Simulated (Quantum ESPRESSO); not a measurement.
# How the atoms of Al vibrate

Al, hexagonal, space group P6₃/mmc (No. 194), a = 2.805 Å and c = 9.287 Å. Drawn are three of the zone-centre modes. The arrows give direction and relative size of each atom's displacement. Modes computed with LDA in Quantum ESPRESSO by linear response on a 3 × 3 × 1 mesh of wavevectors (a plane-wave cutoff of 599 eV and 15 × 15 × 4 k-points), at the computed lattice constants.

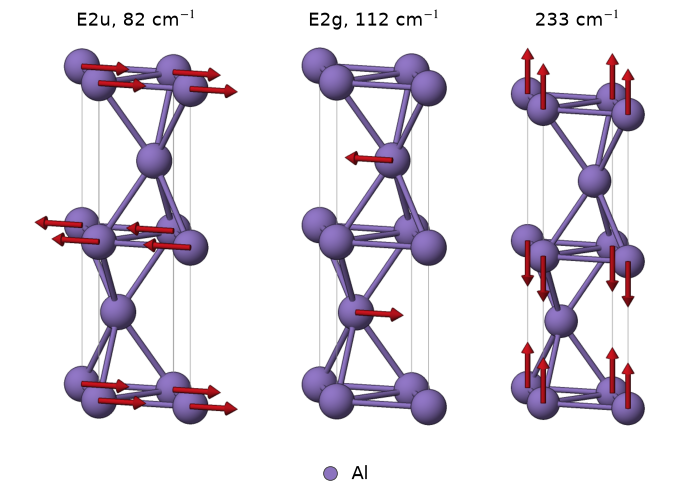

- The E2u mode at 82 cm⁻¹ is twofold, so the motion can also point elsewhere.
- The E2g mode at 112 cm⁻¹ is twofold, so the motion can also point elsewhere.
- The mode at 233 cm⁻¹.

Al normally takes another structure (Fm3̄m).

The underlying crystal structure is not the ambient form of Al, or its cell was measured under non-ambient conditions.

Measured cost of this study's runs, whether or not they are used above (LDA, Al, 4 atoms, k-mesh 15×15×4, cutoff 44 Ry), all on 4 MPI ranks of Arm Neoverse V1, shared host:

| program | run | q-mesh | wall time |
| --- | --- | --- | --- |
| Quantum ESPRESSO's pw.x | SCF | – | 11 s |
| Quantum ESPRESSO's ph.x | phonons by linear response | 3×3×1 | 26 min |

Each time is that of one step. Some steps read the files of earlier runs, which need not all be listed here.

[This study's Quantum ESPRESSO runs used version 7.5.]
